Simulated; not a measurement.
# Counting the atoms in a cell of GaAs

GaAs, cubic, space group F4̄3m (No. 216), with a = 5.745 Å. Cell and atoms were relaxed with PBE.

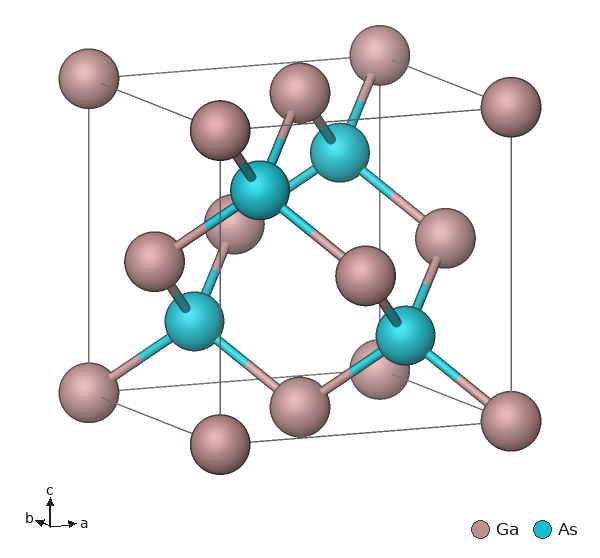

The picture shows more atoms than one cell owns: a corner is shared by eight cells, an edge by four and a face by two. That gives:

| element | place | drawn | share of each | atoms |
| --- | --- | --- | --- | --- |
| Ga | at a corner | 8 | 1/8 | 1 |
| Ga | on a face | 6 | 1/2 | 3 |
| As | inside | 4 | 1 | 4 |

So the cell holds 4 Ga and 4 As, which is four formula units of GaAs.

Its volume is 189.62 Å³ and the atoms in it weigh 578.58 u, so the density is 578.58 × 1.6605 / 189.62 = 5.07 g/cm³.

Measured cost: 4 s on 8 threads of Arm Neoverse V1, shared host (cell relaxation, PBE, GaAs, 2 atoms, k-mesh 10×10×10, cutoff 420 eV).
